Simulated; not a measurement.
# Screening in YF3 (Pnma)

Aim: the electronic dielectric constant of YF3 (Pnma) by perturbation theory and the RPA step of G0W0.

Main program and level: unnamed code; linear response on PBE, plane waves, PAW.

## 1. The starting structure

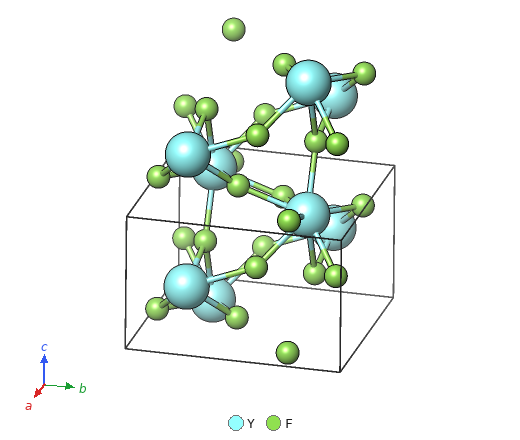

Start, viewed slightly off an axis; yttrium teal, fluorine green. 1×1×2 cells are drawn. Bonds to atoms that aren't drawn are left out.

Coordinates:

```xyz
16
Lattice="6.3537 0.0000 0.0000 0.0000 6.8545 0.0000 0.0000 0.0000 4.3953" Properties=species:S:1:pos:R:3 pbc="T T T"
Y     2.3337    1.7136    0.2598
Y     0.8431    5.1409    2.4574
Y     5.5106    1.7136    1.9379
Y     4.0200    5.1409    4.1355
F     3.3211    1.7136    2.5976
F     6.2095    5.1409    0.4000
F     0.1442    1.7136    3.9953
F     3.0326    5.1409    1.7977
F     1.0496    0.4407    1.6504
F     2.1272    6.4138    3.8481
F     4.2265    2.9865    0.5472
F     5.3041    3.8680    2.7449
F     5.3041    6.4138    2.7449
F     4.2265    0.4407    0.5472
F     2.1272    3.8680    3.8481
F     1.0496    2.9865    1.6504
```

The cell and positions come from the Crystallography Open Database and are kept as given unless a step says otherwise. The default PAW set here is soft_2. Its files were made with PBE.

## 2. Response to a homogeneous field

ε∞ sets how strongly the crystal screens. Perturbation theory gives it with local fields and without a sum over empty bands.

This step: dielectric response by perturbation theory, PBE, plane waves, PAW.

The input, input.yaml:

```yaml
crystal:
  lattice:
    - [6.3537, 0.0, 0.0]
    - [0.0, 6.8545, 0.0]
    - [0.0, 0.0, 4.3953]
  atoms:
    - { symbol: "Y", position: [0.3673, 0.25, 0.0591] }
    - { symbol: "Y", position: [0.1327, 0.75, 0.5591] }
    - { symbol: "Y", position: [0.8673, 0.25, 0.4409] }
    - { symbol: "Y", position: [0.6327, 0.75, 0.9409] }
    - { symbol: F, position: [0.5227, 0.25, 0.591] }
    - { symbol: F, position: [0.9773, 0.75, 0.091] }
    - { symbol: F, position: [0.0227, 0.25, 0.909] }
    - { symbol: F, position: [0.4773, 0.75, 0.409] }
    - { symbol: F, position: [0.1652, 0.0643, 0.3755] }
    - { symbol: F, position: [0.3348, 0.9357, 0.8755] }
    - { symbol: F, position: [0.6652, 0.4357, 0.1245] }
    - { symbol: F, position: [0.8348, 0.5643, 0.6245] }
    - { symbol: F, position: [0.8348, 0.9357, 0.6245] }
    - { symbol: F, position: [0.6652, 0.0643, 0.1245] }
    - { symbol: F, position: [0.3348, 0.5643, 0.8755] }
    - { symbol: F, position: [0.1652, 0.4357, 0.3755] }
kpoints:
  mp_grid: { grid: [4, 4, 6] }
hamiltonian:
  xc: pbe
scf:
  occupations: { method: fixed }
dielectric: {}
```

Launch:

```bash
> dft run input.yaml --threads 3 --pin off --max-ram 64512MiB --backend cuda --events-out ev --progress --plain --runs-dir out --devices 1 --max-vram 24GiB  # rebuilt from the run's record
```

Numbers of over 12 decimals in the logs are rounded to 6 here.

Log:

```text
GPUs: using 1 of 1 available (devices: 1).
Engine: dft, x86_64-unknown-linux-gnu
Pseudopotentials: kind: paw
Pseudopotential: Y, paw, valence charge 11, recommended cutoff 420 eV (normal), Y.paw
Pseudopotential: F, paw, valence charge 7, recommended cutoff 420 eV (normal), F.paw
Functional definition: PBE
  parameter kappa = 0.804
  parameter beta = 0.066725
  exchange = pbe_x(kappa = kappa, mu = beta*pi^2/3)
  correlation = pbe_c(beta = beta)
device memory: the entry about to start is reckoned to put 7.9 GiB on a device that reports 58.6 GiB free (of which the cap on the GPU budget leaves the run 24.0 GiB)
GPU FFT provider: cuFFT
GPU libraries: cuBLAS 13.8.2, cuFFT 12.4.0, cuSOLVER 12.3.4
Crystal: 16 atoms, lattice volume = 191.422 Å³
Basis set: ecut = 420 eV, 3753 PW (Γ), exchange–correlation on 96×96×60 points (8 copies of the dense FFT grid, shifted against one another)
Bands: 80, of which v1, the nominal top of the filled ones, is band 64 counted from 1 (63 counted from 0)
Symmetry: 8 space group operations
k-points: 52 of 96 (irreducible under 1 space group operation, time reversal used)
Non-local potential: Y, projectors of the file, l = 0: 3, l = 1: 2, l = 2: 2, l = 3: 1
Non-local potential: F, projectors of the file, l = 0: 2, l = 1: 2, l = 2: 1
PAW form: soft (Blöchl's): semilocal exchange-correlation on the pseudo side does not see the compensation charge
PAW one-centre angular grid: Y, 590 points (default); XC on 64 Gauss nodes
PAW one-centre angular grid: F, 110 points (default); XC on 64 Gauss nodes
Initial density: superposition of atomic densities (neutral atoms: chi_scale 0, normalization atom), corrected by the library's trained network
Initial wavefunctions: pseudopotential atomic-orbital guess
GPU buffer pool allocated for 69120 grid points (all kernels)
GPU transforms: local potential and band sums: pruned to the plane-wave sphere, on 45×45×30
Functional: x = pbe(κ = 0.804, μ = 0.219515), c = pbe(β = 0.066725)
SCF iter   1: F=—  HF=-25127.441167 eV  |F-HF|=—  |Δ(HF+E_count)|=         —  Δρ=1.39e-3  dr2=9.42e-4  ethr=1.77e-3  ⟨swp⟩=5.0  Hψ=12788  notcnv=0  defer=702
preconditioner: auto → Resta (q_TF=auto, 2.551 Å⁻¹)  ε∞=3.8  [insulator: Δε(μ)=7.888 eV  Ē_g=17.706 eV  n_scr=54 (ndim 8)  ℏωp=29.4 eV  f_vac=0.032  ε∞_Penn≈3.8]
SCF iter   2: F=—  HF=-25127.447432 eV  |F-HF|=—  |Δ(HF+E_count)|=   6.26e-3  Δρ=7.76e-4  dr2=3.33e-4  ethr=7.36e-7  ⟨swp⟩=3.0  Hψ=8625  notcnv=0  defer=720
SCF iter   3: F=—  HF=-25127.449153 eV  |F-HF|=—  |Δ(HF+E_count)|=   1.72e-3  Δρ=1.97e-4  dr2=4.85e-5  ethr=2.60e-7  ⟨swp⟩=2.0  Hψ=7288  notcnv=0  defer=720
SCF iter   4: F=—  HF=-25127.448865 eV  |F-HF|=—  |Δ(HF+E_count)|=   2.88e-4  Δρ=4.90e-5  dr2=3.25e-6  ethr=3.79e-8  ⟨swp⟩=2.0  Hψ=6574  notcnv=0  defer=312
SCF iter   5: F=—  HF=-25127.449211 eV  |F-HF|=—  |Δ(HF+E_count)|=   3.46e-4  Δρ=1.63e-5  dr2=5.08e-7  ethr=2.54e-9  ⟨swp⟩=2.0  Hψ=5714  notcnv=0  defer=312
SCF iter   6: F=—  HF=-25127.449212 eV  |F-HF|=—  |Δ(HF+E_count)|=   4.60e-7  Δρ=1.24e-5  dr2=1.79e-7  ethr=3.97e-10  ⟨swp⟩=2.0  Hψ=6871  notcnv=0  defer=312
SCF iter   7: F=—  HF=-25127.449212 eV  |F-HF|=—  |Δ(HF+E_count)|=   2.02e-8  Δρ=3.34e-6  dr2=1.38e-8  ethr=1.40e-10  ⟨swp⟩=2.0  Hψ=6856  notcnv=0  defer=312
SCF iter   8: F=—  HF=-25127.449212 eV  |F-HF|=—  |Δ(HF+E_count)|=   9.03e-9  Δρ=4.20e-7  dr2=2.87e-10  ethr=1.08e-11  ⟨swp⟩=2.0  Hψ=5668  notcnv=0  defer=312
SCF iter   9: F=-25127.449212 eV  HF=-25127.449212 eV  |F-HF|=7.28e-12  |Δ(HF+E_count)|=  5.02e-10  Δρ=6.14e-8  dr2=6.27e-12  ethr=1.00e-12  ⟨swp⟩=9.7  Hψ=12670  notcnv=0
SCF 1 converged in 9 iterations: F = -25127.449212 eV  dr2 = 6.27e-12
  greatest PAW one-centre occupation: 0.994 electrons in one spin orbital (limit 2), on the Y atom at site 3 (counted from 0), in its partial waves of l = 0
the response reads at least the filled bands of the reference SCF and the lowest empty band at each k-point, and that SCF's band table does not vouch for those bands. The notice of the band table in this run's record says why
device memory: the entry about to start is reckoned to put 0.1 GiB (of the 0.4 GiB reckoned in all, the device holds 0.3 GiB already) on a device that reports 58.3 GiB free (of which the cap on the GPU budget leaves the run 23.8 GiB)
device memory: the entry about to start is reckoned to put 3.5 GiB (of the 3.8 GiB reckoned in all, the device holds 0.3 GiB already) on a device that reports 58.3 GiB free (of which the cap on the GPU budget leaves the run 23.8 GiB)
DFPT response loops at Γ: preconditioner auto → none (the input reference at scf.mixing.eps_inf says where Resta's filter doesn't serve); β = 0.50; Broyden in place of MSR1
SCF converged after 9 iterations
Free energy (F): -25127.449212 eV
Harris-Foulkes:  -25127.449212 eV  (|F-HF|=7.28e-12)
Internal energy: -25127.449212 eV  (E = F + TS)
E sigma→0 (E₀):  -25127.449212 eV
Fermi energy:    5.538368 eV
--- Per-component energies (eV) ---
  E_band       = -644.849878
  E_kinetic    = 3709.370433
  E_local      = -8228.656328  (includes V_loc(G=0)·N_el)
  E_nonlocal   = 1078.077958
  E_hartree    = 2919.802671
  E_xc         = -1660.514898
  E_vxc        = -2036.186345  (∫ρ·V_xc dr)
  E_paw        = -13709.024245  (= ΣΔE_a)
  E_vpaw       = -1007.086079  (= ΣTr[D̂ρ^β])
  E_aug_tail   = 0.025105  (compensation charges beyond the density's cutoff)
  E_ewald      = -9236.529907
  E_smearing   = -0.000000  (= −TS)
  E_closure    = 0.000000  (closes the sum)
  Σ components = -25127.449212   (vs F -25127.449212, Δ=0.00e0)
--- Band table (eV; the first three rows and the last of 52) ---
  k-point 0: bands = [... 60 lower, 5.3842, 5.4351, 5.4454, 5.4814, 13.4820, 13.7728, 13.8202, 13.9275, ... 12 higher]
  k-point 1: bands = [... 60 lower, 5.2692, 5.3301, 5.4621, 5.4803, 13.5859, 13.7937, 13.8988, 13.9157, ... 12 higher]
  k-point 2: bands = [... 60 lower, 5.2020, 5.2172, 5.5071, 5.5090, 13.5031, 13.6043, 13.8564, 13.8893, ... 12 higher]
  k-point 51: bands = [... 60 lower, 5.3247, 5.3247, 5.3247, 5.3247, 13.7585, 13.7585, 13.7585, 13.7585, ... 12 higher]
--- Dielectric response (ions clamped): 3 representative field directions + reference, on 52 of 96 k-points (Σ response iterations 28) ---
  k mesh reduced under 1 symmetry operation, with k and −k counted as one. Each operation leaves every solved perturbation unchanged. A smaller set is not considered because the run solves the response to a homogeneous field
  ε∞ (high-frequency dielectric tensor):
        2.779828     0.000000     0.000000
        0.000000     2.695080     0.000000
        0.000000     0.000000     2.636335
  Born effective charges Z* (e; rows j = field, columns β = displacement):
    site 0:
         3.99831    0.00000   -0.27830
        -0.00000    3.83317    0.00000
        -0.13558    0.00000    3.65433
    site 1:
         3.99831   -0.00000    0.27830
        -0.00000    3.83317    0.00000
         0.13558    0.00000    3.65433
    site 2:
         3.99831    0.00000    0.27830
        -0.00000    3.83317    0.00000
         0.13558    0.00000    3.65433
    site 3:
         3.99831   -0.00000   -0.27830
        -0.00000    3.83317    0.00000
        -0.13558    0.00000    3.65433
    site 4:
        -1.46144    0.00000    0.27214
        -0.00000   -0.73379    0.00000
         0.29124    0.00000   -1.61046
    site 5:
        -1.46144    0.00000   -0.27214
        -0.00000   -0.73379    0.00000
        -0.29124    0.00000   -1.61046
    site 6:
        -1.46144    0.00000   -0.27214
        -0.00000   -0.73379    0.00000
        -0.29124    0.00000   -1.61046
    site 7:
        -1.46144    0.00000    0.27214
        -0.00000   -0.73379    0.00000
         0.29124    0.00000   -1.61046
    site 8:
        -1.26843    0.01884    0.25328
         0.01378   -1.54969    0.32969
         0.28407    0.33353   -1.02194
    site 9:
        -1.26843    0.01884   -0.25328
         0.01378   -1.54969   -0.32969
        -0.28407   -0.33353   -1.02194
    site 10:
        -1.26843   -0.01884   -0.25328
        -0.01378   -1.54969    0.32969
        -0.28407    0.33353   -1.02194
    site 11:
        -1.26843   -0.01884    0.25328
        -0.01378   -1.54969   -0.32969
         0.28407   -0.33353   -1.02194
    site 12:
        -1.26843    0.01884    0.25328
         0.01378   -1.54969    0.32969
         0.28407    0.33353   -1.02194
    site 13:
        -1.26843    0.01884   -0.25328
         0.01378   -1.54969   -0.32969
        -0.28407   -0.33353   -1.02194
    site 14:
        -1.26843   -0.01884   -0.25328
        -0.01378   -1.54969    0.32969
        -0.28407    0.33353   -1.02194
    site 15:
        -1.26843   -0.01884    0.25328
        -0.01378   -1.54969   -0.32969
         0.28407   -0.33353   -1.02194
  Z* charge neutrality: 6.309e-5 e pre-enforcement
  k-mesh period / interband length: 25.4 Å / 0.86 Å = 29.41 at k = (0.0000, 0.0000, 0.0000), direct gap 8.001 eV — 14 or more, which is no proof of convergence
```

Wall time 40 s (1 × NVIDIA H100 80GB HBM3 (shared by 3 runs) with 3 threads of AMD EPYC 7R13 (Zen 3), shared host); peak memory 3 GiB; 86 s of CPU time.

In the SCF lines HF is the Harris–Foulkes energy and dr2 the Hartree energy of the density residual, in eV; the loop may stop once dr2 is under the threshold and the program's other checks hold. Hψ counts applications of the Hamiltonian.

One over ε∞ averages 0.37, above the quarter of exact exchange in PBE0, which should therefore fall short.

High-frequency dielectric tensor:

```
2.78 0.00 0.00
0.00 2.70 0.00
0.00 0.00 2.64
```

Born effective charge (e), principal values of the symmetric part by kind of site:

| atom | atoms with these values | low | middle | high | mean |
| --- | --- | --- | --- | --- | --- |
| Y1 | 4 | 3.56 | 3.83 | 4.10 | 3.83 |
| F5 | 4 | -1.83 | -1.24 | -0.73 | -1.27 |
| F9 | 8 | -1.74 | -1.36 | -0.74 | -1.28 |

In full for F5:

```
-1.46  0.00  0.27
 0.00 -0.73  0.00
 0.29  0.00 -1.61
```

## 3. RPA screening from the G0W0 run

Now the one-shot GW correction: screening in the RPA, then the self-energy of the levels asked for.

This step: G0W0 on PBE, plane waves, PAW.

input.yaml, as its differences from that of step 2:

```diff
@@ -23,3 +23,3 @@
 kpoints:
-  mp_grid: { grid: [4, 4, 6] }
+  mp_grid: { grid: [2, 2, 4] }
 hamiltonian:
@@ -28,2 +28,7 @@
   occupations: { method: fixed }
-dielectric: {}
+gw:
+  n_empty_bands: 798
+  ecut_chi: 150.0
+  qp_bands: [v4, c4]
+  qp_kpoints: band_edges
+  screening: { model: contour_deformation }
```

Log:

```text
GPUs: using 1 of 1 available (devices: 1).
[...]
GPU FFT provider: cuFFT
GPU libraries: cuBLAS 13.8.2, cuFFT 12.4.0, cuSOLVER 12.3.4
Crystal: 16 atoms, lattice volume = 191.422 Å³
Basis set: ecut = 420 eV, 3753 PW (Γ)
Bands: 80, of which v1, the nominal top of the filled ones, is band 64 counted from 1 (63 counted from 0)
Symmetry: 8 space group operations
[...]
k-points: 12 of 16
[...]
0    68     13.9275   -10.8478    -4.4497   -17.1152  0.8438    15.7695    15.7452  root
[...]
11    65     13.7585   -10.0171    -4.5853   -16.3905  0.8467    15.5701    15.5465  root
    11    66     13.7585   -10.0171    -4.5853   -16.3905  0.8467    15.5701    15.5465  root
    11    67     13.7585   -10.0171    -4.5853   -16.3905  0.8467    15.5701    15.5465  root
    11    68     13.7585   -10.0171    -4.5853   -16.3905  0.8467    15.5701    15.5465  root
[key lines of the parts left out:]
SCF converged after 6 iterations
Free energy (F): -25127.449351 eV
Fermi energy:    5.538517 eV
```

Wall time 23 s (1 × NVIDIA H100 80GB HBM3 (shared by 3 runs) with 3 threads); peak memory 2.5 GiB.

Numbers from this step:

```
bands summed                                 : 862
RPA ε∞ on this mesh (eigenvalues)            : 2.538, 2.594, 2.672
plane waves in the screening matrix          : 793
G0W0 gap on the mesh                         : 11.24 eV
k of the valence top                         : 0, 0, 0
k of the conduction bottom                   : 0, 0, 0
starting gap on the mesh                     : 7.892 eV
least direct G0W0 gap on the computed points : 11.24 eV
```

The gap on the mesh goes from 7.89 eV to 11.24 eV, a correction of +3.35 eV, though a band edge has moved to another state.

Mean over the mesh in bins of 0.25 1/Å. Static inverse dielectric function, diagonal against length of q+G:

| length of q+G (Å⁻¹) | static inverse dielectric function, diagonal |
| --- | --- |
| 0.36 | 0.410 |
| 1.03 | 0.499 |
| 1.50 | 0.587 |
| 2.26 | 0.713 |
| 3.00 | 0.805 |
| 3.50 | 0.850 |
| 4.25 | 0.898 |
| 5.01 | 0.931 |
| 5.50 | 0.948 |
| 6.20 | 0.967 |

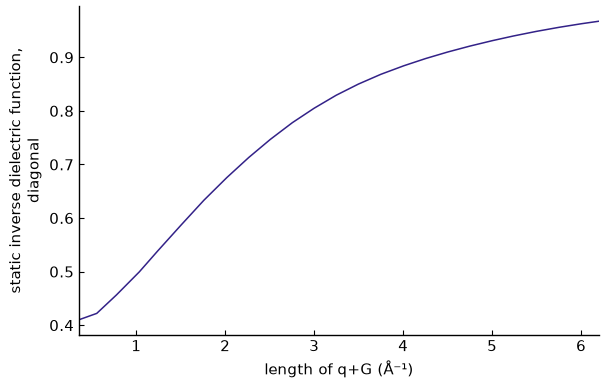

Static inverse dielectric function, diagonal against length of q+G.

## 4. The values together

Times are wall times on 1 × NVIDIA H100 80GB HBM3 (shared by 3 runs) with 3 threads of AMD EPYC 7R13 (Zen 3), shared host, good to a factor of about two.

| method | mesh | ε∞, low | middle | high | mean | time |
| --- | --- | --- | --- | --- | --- | --- |
| perturbation theory (local fields and xc kernel) | 4×4×6 | 2.64 | 2.70 | 2.78 | 2.70 | 40 s |
| RPA with local fields, on the GW mesh | 2×2×4 | 2.54 | 2.59 | 2.67 | 2.60 | 23 s |

## 5. Results

| Item | Value |
| --- | --- |
| perturbation theory (local fields and xc kernel) | 2.64, 2.70, 2.78 |
| RPA with local fields, on the GW mesh | 2.54, 2.59, 2.67 |

In words: Mean Born effective charge: Y1 3.83, F5 -1.27, F9 -1.28 e. The RPA values on the 2×2×4 mesh average 0.96 times those of perturbation theory (means 2.60 and 2.70). Without the xc kernel RPA should lie a little lower, as the mean does. PBE usually puts the gap too low, which tends to raise ε∞. Ions are clamped, so the lattice part of the static constant is not in these numbers.

[Paths, hosts, dates, memory and timing lines, banners, echoed tables and standing remarks are left out of the program output.]

[Logs are printed without paths, hosts, clocks, repeated set-up lines and the standing remarks that a program may print on its own settings, such as how far it seeks lower states.]

[Runs of the session that timed out or met a known fault of the program may be left out.]

[Cells called generated may have been cut or substituted from an entry of the Crystallography Open Database or the Materials Project.]

[Hosts, paths, dates, database ids (printed as entryN), source tags and the programs' standing remarks are cut or masked in the printed files.]
